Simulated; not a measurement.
# Y2Ti2S2O5 (I4/mmm): projected density of states from a Python script

Wanted for Y2Ti2S2O5 (I4/mmm): a projected density of states.

All numbers are computed with the Python package of the program. Level of theory: DFT LDA, plane waves, PAW.

**1. The system**

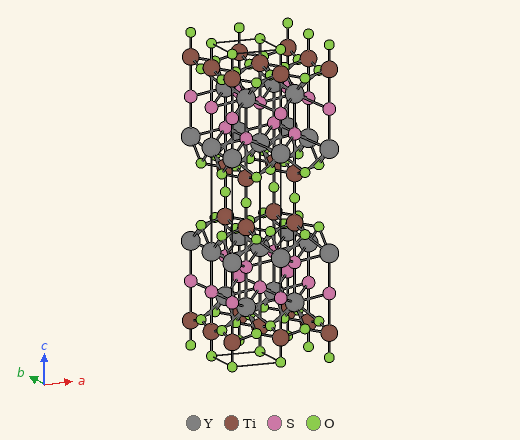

The starting structure, viewed slightly off an axis; yttrium grey, titanium brown, sulfur pink, oxygen green. 2×2×1 cells are drawn. The cell is the conventional one. Atoms on cell faces are repeated.

The script holds or builds the structure itself.

**2. The script**

The input, y2ti2s2o5.py:

```python
"""Projected density of states of Y2Ti2S2O5."""

import logging
import sys
import warnings

import dft as az
import matplotlib.pyplot as plt
import numpy as np

logging.basicConfig(stream=sys.stdout, format="%(levelname)s %(message)s")
logger = logging.getLogger("y2ti2s2o5")
logger.setLevel(logging.INFO)

XC = "lda"
CUTOFF_EV = 380
OCCUPATIONS = "fixed"
EXTRA_BANDS = 28


def main() -> None:
    warnings.simplefilter("ignore", az.DeckWarning)

    lattice = az.Lattice.of(
        (-1.898, 1.898, 11.54533),
        (1.898, -1.898, 11.54533),
        (1.898, 1.898, -11.54533),
    )
    sites = [
        ("Y", (0.6667, 0.6667, 0.0)),
        ("Y", (0.3333, 0.3333, 0.0)),
        ("Ti", (0.92149, 0.92149, 0.0)),
        ("Ti", (0.07851, 0.07851, 0.0)),
        ("S", (0.79475, 0.79475, 0.0)),
        ("S", (0.20525, 0.20525, 0.0)),
        ("O", (0.0, 0.0, 0.0)),
        ("O", (0.9008, 0.40081, 0.5)),
        ("O", (0.5992, 0.0992, 0.5)),
        ("O", (0.40081, 0.9008, 0.5)),
        ("O", (0.0992, 0.5992, 0.5)),
    ]
    xtal = az.Crystal(lattice=lattice)
    for symbol, position in sites:
        xtal = xtal.atom(symbol, position)

    model = (
        xtal.calculation()
        .functional(XC)
        .basis(CUTOFF_EV, xc_grid=2)
        .kpoints(6, center="monkhorst-pack")
        .occupations(OCCUPATIONS)
        .mixing("msr1")
        .scf(extra_bands=EXTRA_BANDS)
        .density_of_states(projected=True, method="smearing", broadening_width=0.15, energy_step=0.1)
    )
    with warnings.catch_warnings(record=True) as caught:
        warnings.simplefilter("always")
        outcome = model.run(threads=1, backend="cpu")
    print("warnings raised:", sorted(w.category.__name__ for w in caught) or "none")
    report = outcome.report

    dos = outcome.density_of_states()
    energy = np.asarray(dos.energies_ev) - dos.fermi_ev
    curves = {}
    for site in outcome.projected_density_of_states().sites:
        for shell in site.shells:
            weight = sum(np.sum(curve.g_bin_mean_per_ev, axis=0) for curve in shell.curves)
            name = f"{site.species} {shell.label}"
            curves[name] = curves.get(name, 0) + weight

    window = (energy > -8) & (energy < 4)
    fig, ax = plt.subplots(figsize=(5.5, 3.5))
    for name, g in curves.items():
        if g[window].max() > 0.05:
            ax.plot(energy[window], g[window], label=name, lw=1)
            logger.info(f"{name:8s} peak {g[window].max():7.3f} states/eV at {energy[window][g[window].argmax()]:6.2f} eV")
    ax.set(xlabel="E - E_F (eV)", ylabel="states/eV")
    ax.legend(fontsize=7)
    fig.tight_layout()
    fig.savefig("pdos.png", dpi=100)


if __name__ == "__main__":
    main()
```

**3. The input behind the calls**

The engine receives this input:

```yaml
crystal:
  lattice:
    - [-1.898, 1.898, 11.54533]
    - [1.898, -1.898, 11.54533]
    - [1.898, 1.898, -11.54533]
  atoms:
    - { symbol: "Y", position: [0.6667, 0.6667, 0.0] }
    - { symbol: "Y", position: [0.3333, 0.3333, 0.0] }
    - { symbol: Ti, position: [0.92149, 0.92149, 0.0] }
    - { symbol: Ti, position: [0.07851, 0.07851, 0.0] }
    - { symbol: S, position: [0.79475, 0.79475, 0.0] }
    - { symbol: S, position: [0.20525, 0.20525, 0.0] }
    - { symbol: O, position: [0.0, 0.0, 0.0] }
    - { symbol: O, position: [0.9008, 0.40081, 0.5] }
    - { symbol: O, position: [0.5992, 0.0992, 0.5] }
    - { symbol: O, position: [0.40081, 0.9008, 0.5] }
    - { symbol: O, position: [0.0992, 0.5992, 0.5] }
basis:
  ecutwfc: 380.0
  xc_grid: 2
kpoints:
  mp_grid:
    grid: [6, 6, 6]
    shift: [0.5, 0.5, 0.5]
hamiltonian:
  xc: lda
scf:
  n_extra_bands: 28
  mixing:
    algorithm: msr1
  occupations:
    method: fixed
output:
  dos:
    de: 0.1
    method:
      smearing:
        sigma: 0.15
    projected: true
```

**4. Running it**

Run with:

```bash
$ python y2ti2s2o5.py
```

Log:

```text
warnings raised: ['DeckWarning', 'DeckWarning']
INFO Y 5S     peak   0.143 states/eV at  -3.13 eV
INFO Y 4P     peak   0.068 states/eV at  -3.33 eV
INFO Y 4D     peak   3.040 states/eV at   3.97 eV
INFO Ti 3S    peak   0.127 states/eV at  -5.53 eV
INFO Ti 4S    peak   0.370 states/eV at  -5.53 eV
INFO Ti 3P    peak   0.120 states/eV at  -5.13 eV
INFO Ti 3D    peak   8.399 states/eV at   1.47 eV
INFO S 3S     peak   0.162 states/eV at   3.97 eV
INFO S 3P     peak   5.179 states/eV at  -1.33 eV
INFO O 2S     peak   0.286 states/eV at   2.47 eV
INFO O 2P     peak   9.932 states/eV at  -5.13 eV
```

Run time: 9 s. Hardware: 1 thread of Intel Xeon 6975P-C (Granite Rapids), shared host; peak memory 0.73 GiB.

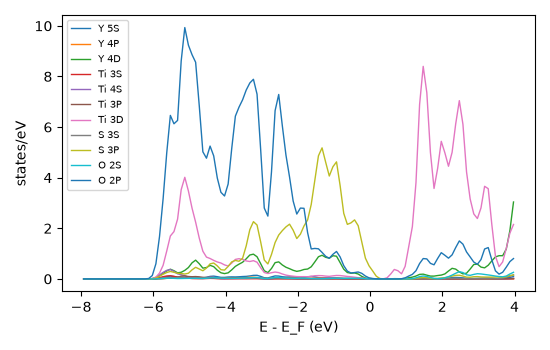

The script's own figure, pdos.png.

**5. What the engine kept of the run**

From the engine's report, whether the script printed it or not:

| item | value |
| --- | --- |
| SCF cycles in all | 9 |
| k-points solved | 28 |
| plane waves | 2761 |
| bands | 72 |
| valence electrons | 88 |
| free energy (eV) | -16927.33565 |
| Fermi level (eV) | 8.349 |
| lowest empty less highest filled level on the mesh, by band count (eV) | 0.690 |

**6. Density of states**

From dos.tsv among the run's results, states per cell in windows of 2 eV from the Fermi level (on a coarse mesh the curve is spiky, and it ends where the bands solved end):

| from | to | states |
| --- | --- | --- |
| -10 | -8 | 0.00 |
| -8 | -6 | 0.02 |
| -6 | -4 | 16.53 |
| -4 | -2 | 16.19 |
| -2 | 0 | 9.21 |
| 0 | 2 | 5.91 |
| 2 | 4 | 10.78 |
| 4 | 6 | 18.59 |
| 6 | 8 | 7.67 |

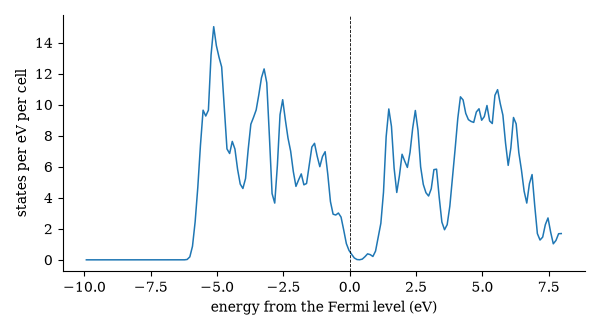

Density of states.

**7. Summary of results**

```
       quantity                                value
    free energy  -16927.3356 eV (-1538.8487 eV/atom)
gap on the mesh                              0.69 eV
```

On the mesh the gap is 0.69 eV; the true edges may lie between its points. Gaps at this rung are as a rule too small against experiment. Caveats:
- The cutoff lies under the one recommended for these potentials.
- No spin polarisation was allowed.
- Peaks are the largest values inside the energy window taken; deeper bands lie outside it.
- The crystal has a gap of about 0.69 eV on the mesh; density of states inside it is the tail of the broadening.
- This cell is a computed structure, which may not be the phase found in nature.
- Curves are summed over the cell's atoms. Only shells that the potentials hold have channels, so projections don't add up to the total, least of all where a shell is missing (p of most metals); heights and places of peaks move with the mesh.
- The density of states is complete only as far up as bands were computed.
- The script silences the warnings on its input, which a real study should read.
